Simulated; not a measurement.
## Run report: WS2, geometry relaxation (part 1 of 3)

WS2 (slab, 21 atoms in the cell), computed with DFT PBE, scalar-relativistic, plane waves, PAW, no spin polarisation.

The structure derives from an entry of the Crystallography Open Database. The input holds or restrains some coordinates. Forces given for the steps count only the free coordinates. It belongs to a series of runs on one base structure; here: clean surface, atoms relaxed. Figures and captions count atoms from 1; the log counts them from 0 in places.

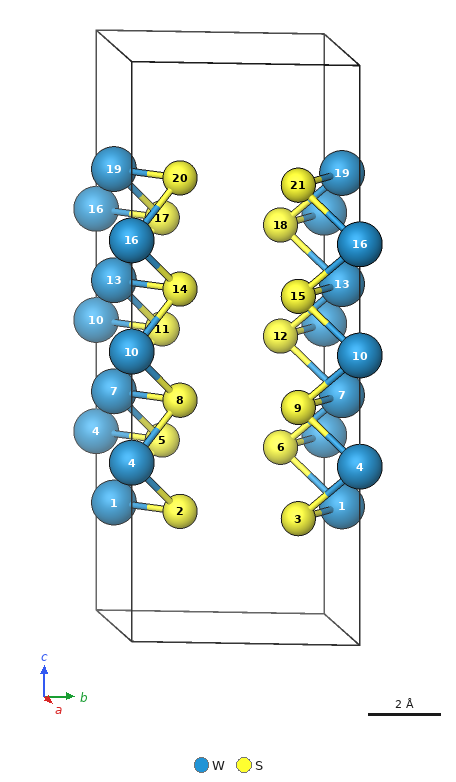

**Figure 1.** The input geometry (ball-and-stick view of the cell of the calculation, with the vacuum cut short, seen slightly off an axis; atoms are numbered from 1 in the order of the input). An atom can appear more than once, as a periodic image. Near neighbours in the periodic cell (some may lie outside the picture): W has 4 S at 2.39 to 2.42 Å; S has 2 W at 2.39 to 2.42 Å; W has 6 S at 2.39 to 2.42 Å; S has 3 W at 2.39 to 2.42 Å.

Key numbers:

| quantity | value |
| --- | --- |
| outcome | converged under the restraints of the input |
| electrons treated | 182 |
| free energy | −85330.9468 eV |
| work function, top face | 4.69 eV |
| work function, bottom face | 4.42 eV |
| Fermi energy | 1.968 eV |
| gap on the k-point mesh | 0.06 eV by band count, under the smearing |
| final volume | 926.21 Å³ |
| work function (upper face) | 4.69 eV |
| largest force (length of the vector) at the end, held atoms and coordinates included | 2.882 eV/Å |
| hardware | 2 threads of Intel Xeon @ 2.50GHz (Skylake/Cascade Lake), 32 GiB of memory available, shared host |
| wall time | 6 min (CPU time 12 min) |
| peak memory | 2 GiB |

Remarks:

Spin–orbit coupling is left out, which matters for W.

Input file:
```yaml
crystal:
  lattice:
    - [5.46981778, 0.0, 0.0]
    - [1.82327259, 6.16333, 0.0]
    - [0.0, 0.0, 27.4740025319]
  atoms:
    - { symbol: W, position: [0.5, 0.0, 0.3275824114] }
    - { symbol: S, position: [0.7497, 0.2509, 0.3275824114] }
    - { symbol: S, position: [0.919, 0.743, 0.3275824114] }
    - { symbol: W, position: [0.0, 0.0, 0.3850549409] }
    - { symbol: S, position: [0.2497, 0.2509, 0.3850549409] }
    - { symbol: S, position: [0.419, 0.743, 0.3850549409] }
    - { symbol: W, position: [0.5, 0.0, 0.4425274705] }
    - { symbol: S, position: [0.7497, 0.2509, 0.4425274705] }
    - { symbol: S, position: [0.919, 0.743, 0.4425274705] }
    - { symbol: W, position: [0.0, 0.0, 0.5] }
    - { symbol: S, position: [0.2497, 0.2509, 0.5] }
    - { symbol: S, position: [0.419, 0.743, 0.5] }
    - { symbol: W, position: [0.5, 0.0, 0.5574725295] }
    - { symbol: S, position: [0.7497, 0.2509, 0.5574725295] }
    - { symbol: S, position: [0.919, 0.743, 0.5574725295] }
    - { symbol: W, position: [0.0, 0.0, 0.6149450591] }
    - { symbol: S, position: [0.2497, 0.2509, 0.6149450591] }
    - { symbol: S, position: [0.419, 0.743, 0.6149450591] }
    - { symbol: W, position: [0.5, 0.0, 0.6724175886] }
    - { symbol: S, position: [0.7497, 0.2509, 0.6724175886] }
    - { symbol: S, position: [0.919, 0.743, 0.6724175886] }
basis:
  ecutwfc: 420.0
  fft_grid_basis: typed
kpoints:
  mp_grid: { grid: [5, 4, 1] }
hamiltonian:
  xc: pbe
  pseudopotentials: { kind: paw }
scf:
  occupations: { method: gaussian, width: 0.05 }
output:
  forces: true
  eigenvalues: true
efield:
  axis: 3
  dipole_correction: true
  ramp_width: 0.04
relax:
  adjacent_minimum: "off"
  f_tol: 0.04
  max_steps: 40
  constraints: [{ sites: [0, 1, 2, 3, 4, 5, 6, 7, 8] }]
```

Run as:
```bash
dft run input.yaml --threads 2 --pin off --max-ram 4423MiB --backend cpu --events-out ev --progress --plain --runs-dir out
```

Log:
```
Engine: dft, x86_64-unknown-linux-gnu
Pseudopotentials: kind: paw
Pseudopotential: W, paw, valence charge 14, recommended cutoff 420 eV (normal), W.paw
Pseudopotential: S, paw, valence charge 6, recommended cutoff 420 eV (normal), S.paw
Functional definition: PBE
  parameter kappa = 0.804
  parameter beta = 0.06672455060314922
  exchange = pbe_x(kappa = kappa, mu = beta*pi^2/3)
  correlation = pbe_c(beta = beta)
Crystal: 21 atoms, lattice volume = 926.212 Å³
Basis set: ecut = 420 eV, 18069 PW (Γ), exchange–correlation on 80×90×384 points (8 copies of the dense FFT grid, shifted against one another)
Bands: 112, of which v1, the nominal top of the filled ones, is band 91 counted from 1 (90 counted from 0)
Symmetry: 1 space group operations
k-points: 11 of 20 (time reversal used)
Non-local potential: W, projectors of the file, l = 0: 3, l = 1: 2, l = 2: 2, l = 3: 1
Non-local potential: S, projectors of the file, l = 0: 2, l = 1: 2, l = 2: 2
PAW form: soft (Blöchl's): semilocal exchange-correlation on the pseudo side does not see the compensation charge
PAW one-centre angular grid: W, 590 points (default); XC on 64 Gauss nodes
PAW one-centre angular grid: S, 110 points (default); XC on 64 Gauss nodes
Initial density: superposition of atomic densities (neutral atoms: chi_scale 0, normalization atom), corrected by the library's trained network
Initial wavefunctions: pseudopotential atomic-orbital guess
Functional: x = pbe(κ = 0.804, μ = 0.2195149727645171), c = pbe(β = 0.06672455060314922)
SCF iter   1: F=—  HF=-85330.436869 eV  |F-HF|=—  |Δ(HF+E_count)|=         —  Δρ=8.19e-3  dr2=1.31e0  ethr=1.77e-3  p=0.000 e·Å  D=1.63e-13 V/Å  ΔV_dip=-0.00 eV  dr2_dipole=1.44e-8  V_vac-E_F(+/−)=4.49/4.49 eV  ⟨swp⟩=8.8  Hψ=5852  notcnv=0  defer=25
efield: sawtooth ramp at fractional position 0.9800 (placed from the atoms, in the widest stretch of the axis that holds none; the zero of the levels goes with the place), width 0.0400; the density the first Hamiltonian is built on has a dipole p = 0.000 e·Å; the dipole correction subtracts the counter field D = 1.63e-13 V/Å, which shifts the + side's vacuum level by -0.00 eV against the − side's; the planar-averaged density in the ramp window peaks in size at 4.7e-7 e/Å³
preconditioner: auto → LDOS  [insulator: Δε(μ)=0.104 eV  Ē_g=7.696 eV  σ=0.050 eV  W_gap=0.86  n_scr=134 (ndim 8)  ℏωp=13.7 eV  f_vac=0.540  D(μ)=0.80/eV (n_scr^D=2)  ε∞_Penn≈4.2  β→1.0]
SCF iter   2: F=—  HF=-85330.405720 eV  |F-HF|=—  |Δ(HF+E_count)|=   3.11e-2  Δρ=5.43e-3  dr2=8.54e-1  ethr=7.22e-4  p=-0.000 e·Å  D=-1.41e-6 V/Å  ΔV_dip=0.00 eV  dr2_dipole=3.84e-8  V_vac-E_F(+/−)=4.36/4.36 eV  ⟨swp⟩=3.3  Hψ=2001  notcnv=0  defer=165
SCF iter   3: F=—  HF=-85330.353041 eV  |F-HF|=—  |Δ(HF+E_count)|=   5.27e-2  Δρ=2.72e-3  dr2=2.39e-1  ethr=4.69e-4  p=-0.000 e·Å  D=-1.95e-8 V/Å  ΔV_dip=0.00 eV  dr2_dipole=4.98e-9  V_vac-E_F(+/−)=4.40/4.40 eV  ⟨swp⟩=2.2  Hψ=1674  notcnv=0  defer=165
SCF iter   4: F=—  HF=-85330.331155 eV  |F-HF|=—  |Δ(HF+E_count)|=   2.19e-2  Δρ=1.17e-3  dr2=3.99e-2  ethr=1.31e-4  p=-0.000 e·Å  D=-2.76e-7 V/Å  ΔV_dip=0.00 eV  dr2_dipole=3.27e-9  V_vac-E_F(+/−)=4.40/4.40 eV  ⟨swp⟩=2.0  Hψ=1643  notcnv=0  defer=165
SCF iter   5: F=—  HF=-85330.328055 eV  |F-HF|=—  |Δ(HF+E_count)|=   3.10e-3  Δρ=2.82e-4  dr2=1.63e-3  ethr=2.19e-5  p=-0.000 e·Å  D=-4.82e-7 V/Å  ΔV_dip=0.00 eV  dr2_dipole=1.59e-9  V_vac-E_F(+/−)=4.40/4.40 eV  ⟨swp⟩=2.1  Hψ=1622  notcnv=0  defer=165
SCF iter   6: F=—  HF=-85330.328465 eV  |F-HF|=—  |Δ(HF+E_count)|=   4.10e-4  Δρ=1.32e-4  dr2=3.45e-4  ethr=8.98e-7  p=-0.000 e·Å  D=-4.19e-7 V/Å  ΔV_dip=0.00 eV  dr2_dipole=4.92e-10  V_vac-E_F(+/−)=4.40/4.40 eV  ⟨swp⟩=2.2  Hψ=1752  notcnv=0  defer=165
SCF iter   7: F=—  HF=-85330.328610 eV  |F-HF|=—  |Δ(HF+E_count)|=   1.46e-4  Δρ=5.78e-5  dr2=4.94e-5  ethr=1.90e-7  p=-0.000 e·Å  D=-2.15e-7 V/Å  ΔV_dip=0.00 eV  dr2_dipole=8.95e-11  V_vac-E_F(+/−)=4.39/4.39 eV  ⟨swp⟩=2.0  Hψ=1606  notcnv=0  defer=165
SCF iter   8: F=-85330.328639 eV  HF=-85330.328645 eV  |F-HF|=6.01e-6  |Δ(HF+E_count)|=   3.43e-5  Δρ=2.56e-5  dr2=1.36e-5  ethr=2.20e-8  p=-0.000 e·Å  D=-1.43e-7 V/Å  ΔV_dip=0.00 eV  dr2_dipole=2.53e-11  V_vac-E_F(+/−)=4.39/4.39 eV  ⟨swp⟩=16.9  Hψ=6778  notcnv=0
SCF 1 converged in 8 iterations: F = -85330.328639 eV  dr2 = 1.36e-5
  greatest PAW one-centre occupation: 1.000 electrons in one spin orbital (limit 2), on the W atom at site 15 (counted from 0), in its partial waves of l = 0
relax step   1: F+E_penalty+E_count = -85330.32863883 eV  Δ(F+E_penalty+E_count) = +0.000e0 eV  max|allowed force component| = 2.240e0 eV/Å  Δτ_max = 0.0000 Å  (8 SCF iters, dr2 threshold 4.00e-5 eV, accepted)
Initial density: handed on by an earlier stage of this run
Initial wavefunctions: those handed on with the density
iter 1 solved again at ethr=1.02e-4 eV; its pass at ethr=3.10e-3 eV (dr2=1.86e-1 eV) is discarded
SCF iter   1: F=—  HF=-85330.867202 eV  |F-HF|=—  |Δ(HF+E_count)|=         —  Δρ=6.12e-3  dr2=1.87e-1  ethr=1.02e-4  p=-0.000 e·Å  D=-5.13e-7 V/Å  ΔV_dip=0.00 eV  dr2_dipole=1.27e-5  V_vac-E_F(+/−)=4.39/4.39 eV  ⟨swp⟩=2.0  Hψ=4641  notcnv=0  defer=161
efield: sawtooth ramp at fractional position 0.9800 (handed on by an earlier solve), width 0.0400; the density the first Hamiltonian is built on has a dipole p = -0.000 e·Å; the dipole correction subtracts the counter field D = -5.13e-7 V/Å, which shifts the + side's vacuum level by +0.00 eV against the − side's; the planar-averaged density in the ramp window peaks in size at 5.6e-7 e/Å³
preconditioner: auto → LDOS  [insulator: Δε(μ)=0.070 eV  Ē_g=7.696 eV  σ=0.050 eV  W_gap=0.68  n_scr=134 (ndim 8)  ℏωp=13.7 eV  f_vac=0.543  D(μ)=1.42/eV (n_scr^D=4)  ε∞_Penn≈4.2  β→1.0]
SCF iter   2: F=—  HF=-85330.873047 eV  |F-HF|=—  |Δ(HF+E_count)|=   5.84e-3  Δρ=2.55e-3  dr2=1.84e-1  ethr=1.02e-4  p=-0.013 e·Å  D=-2.54e-3 V/Å  ΔV_dip=0.07 eV  dr2_dipole=1.21e-3  V_vac-E_F(+/−)=4.46/4.39 eV  ⟨swp⟩=3.0  Hψ=2158  notcnv=0  defer=161
SCF iter   3: F=—  HF=-85330.861213 eV  |F-HF|=—  |Δ(HF+E_count)|=   1.18e-2  Δρ=2.25e-3  dr2=1.69e-1  ethr=1.01e-4  p=-0.023 e·Å  D=-4.47e-3 V/Å  ΔV_dip=0.12 eV  dr2_dipole=2.61e-4  V_vac-E_F(+/−)=4.51/4.39 eV  ⟨swp⟩=2.9  Hψ=1950  notcnv=0  defer=161
SCF iter   4: F=—  HF=-85330.842364 eV  |F-HF|=—  |Δ(HF+E_count)|=   1.88e-2  Δρ=7.34e-4  dr2=1.17e-2  ethr=9.28e-5  p=-0.026 e·Å  D=-5.14e-3 V/Å  ΔV_dip=0.14 eV  dr2_dipole=1.26e-4  V_vac-E_F(+/−)=4.53/4.39 eV  ⟨swp⟩=2.0  Hψ=1618  notcnv=0  defer=161
SCF iter   5: F=—  HF=-85330.840485 eV  |F-HF|=—  |Δ(HF+E_count)|=   1.88e-3  Δρ=2.66e-4  dr2=1.63e-3  ethr=6.42e-6  p=-0.026 e·Å  D=-5.17e-3 V/Å  ΔV_dip=0.14 eV  dr2_dipole=7.64e-5  V_vac-E_F(+/−)=4.54/4.39 eV  ⟨swp⟩=2.0  Hψ=1881  notcnv=0  defer=163
SCF iter   6: F=—  HF=-85330.840576 eV  |F-HF|=—  |Δ(HF+E_count)|=   9.12e-5  Δρ=1.05e-4  dr2=3.62e-4  ethr=8.96e-7  p=-0.028 e·Å  D=-5.44e-3 V/Å  ΔV_dip=0.15 eV  dr2_dipole=1.69e-5  V_vac-E_F(+/−)=4.55/4.40 eV  ⟨swp⟩=2.0  Hψ=1918  notcnv=0  defer=163
SCF iter   7: F=-85330.840554 eV  HF=-85330.840570 eV  |F-HF|=1.67e-5  |Δ(HF+E_count)|=   6.14e-6  Δρ=3.47e-5  dr2=2.70e-5  ethr=5.49e-8  p=-0.029 e·Å  D=-5.61e-3 V/Å  ΔV_dip=0.15 eV  dr2_dipole=3.45e-6  V_vac-E_F(+/−)=4.55/4.40 eV  ⟨swp⟩=14.1  Hψ=6806  notcnv=0
SCF 2 converged in 7 iterations: F = -85330.840554 eV  dr2 = 2.70e-5
relax step   2: F+E_penalty+E_count = -85330.84055355 eV  Δ(F+E_penalty+E_count) = -5.119e-1 eV  max|allowed force component| = 6.228e-1 eV/Å  Δτ_max = 0.1947 Å  (7 SCF iters, dr2 threshold 1.00e-4 eV, accepted)
SCF iter   1: F=—  HF=-85330.968958 eV  |F-HF|=—  |Δ(HF+E_count)|=         —  Δρ=5.45e-3  dr2=4.11e-1  ethr=2.16e-3  p=-0.029 e·Å  D=-5.61e-3 V/Å  ΔV_dip=0.15 eV  dr2_dipole=6.26e-2  V_vac-E_F(+/−)=4.60/4.45 eV  ⟨swp⟩=5.5  Hψ=2849  notcnv=0  defer=151
efield: sawtooth ramp at fractional position 0.9800 (handed on by an earlier solve), width 0.0400; the density the first Hamiltonian is built on has a dipole p = -0.029 e·Å; the dipole correction subtracts the counter field D = -5.61e-3 V/Å, which shifts the + side's vacuum level by +0.15 eV against the − side's; the planar-averaged density in the ramp window peaks in size at 1.2e-6 e/Å³
preconditioner: auto → LDOS  [metal: Δε(μ)=0.028 eV  Ē_g=7.655 eV  σ=0.050 eV  W_gap=0.31  n_scr=134 (ndim 8)  ℏωp=13.7 eV  f_vac=0.537  D(μ)=2.71/eV (n_scr^D=6)  β→1.0]
SCF iter   2: F=—  HF=-85330.986720 eV  |F-HF|=—  |Δ(HF+E_count)|=   1.78e-2  Δρ=3.61e-3  dr2=4.92e-1  ethr=2.26e-4  p=-0.073 e·Å  D=-1.43e-2 V/Å  ΔV_dip=0.39 eV  dr2_dipole=1.09e-3  V_vac-E_F(+/−)=4.83/4.43 eV  ⟨swp⟩=3.5  Hψ=2207  notcnv=0  defer=164
SCF iter   3: F=—  HF=-85330.941972 eV  |F-HF|=—  |Δ(HF+E_count)|=   4.47e-2  Δρ=2.08e-3  dr2=1.42e-1  ethr=2.26e-4  p=-0.044 e·Å  D=-8.54e-3 V/Å  ΔV_dip=0.23 eV  dr2_dipole=6.22e-3  V_vac-E_F(+/−)=4.67/4.43 eV  ⟨swp⟩=3.3  Hψ=1739  notcnv=0  defer=164
SCF iter   4: F=—  HF=-85330.925475 eV  |F-HF|=—  |Δ(HF+E_count)|=   1.65e-2  Δρ=6.52e-4  dr2=1.54e-2  ethr=7.83e-5  p=-0.046 e·Å  D=-9.05e-3 V/Å  ΔV_dip=0.25 eV  dr2_dipole=3.25e-3  V_vac-E_F(+/−)=4.68/4.43 eV  ⟨swp⟩=2.1  Hψ=1627  notcnv=0  defer=164
SCF iter   5: F=—  HF=-85330.923896 eV  |F-HF|=—  |Δ(HF+E_count)|=   1.58e-3  Δρ=1.98e-4  dr2=2.62e-3  ethr=8.48e-6  p=-0.050 e·Å  D=-9.81e-3 V/Å  ΔV_dip=0.27 eV  dr2_dipole=1.13e-3  V_vac-E_F(+/−)=4.69/4.42 eV  ⟨swp⟩=2.0  Hψ=1678  notcnv=0  defer=163
SCF iter   6: F=—  HF=-85330.923800 eV  |F-HF|=—  |Δ(HF+E_count)|=   9.52e-5  Δρ=1.09e-4  dr2=8.84e-4  ethr=1.44e-6  p=-0.052 e·Å  D=-1.01e-2 V/Å  ΔV_dip=0.28 eV  dr2_dipole=4.72e-4  V_vac-E_F(+/−)=4.70/4.42 eV  ⟨swp⟩=2.0  Hψ=1596  notcnv=0  defer=163
SCF iter   7: F=—  HF=-85330.923793 eV  |F-HF|=—  |Δ(HF+E_count)|=   7.25e-6  Δρ=6.24e-5  dr2=2.08e-4  ethr=4.86e-7  p=-0.053 e·Å  D=-1.03e-2 V/Å  ΔV_dip=0.28 eV  dr2_dipole=1.02e-4  V_vac-E_F(+/−)=4.70/4.42 eV  ⟨swp⟩=2.1  Hψ=1274  notcnv=0  defer=163
SCF iter   8: F=-85330.923762 eV  HF=-85330.923784 eV  |F-HF|=2.17e-5  |Δ(HF+E_count)|=   9.25e-6  Δρ=3.16e-5  dr2=2.22e-5  ethr=1.33e-8  p=-0.054 e·Å  D=-1.05e-2 V/Å  ΔV_dip=0.29 eV  dr2_dipole=7.22e-6  V_vac-E_F(+/−)=4.70/4.41 eV  ⟨swp⟩=14.9  Hψ=7006  notcnv=0
SCF 3 converged in 8 iterations: F = -85330.923762 eV  dr2 = 2.22e-5
relax step   3: F+E_penalty+E_count = -85330.92376222 eV  Δ(F+E_penalty+E_count) = -8.321e-2 eV  max|allowed force component| = 2.968e-1 eV/Å  Δτ_max = 0.1701 Å  (8 SCF iters, dr2 threshold 2.42e-5 eV, accepted)
```
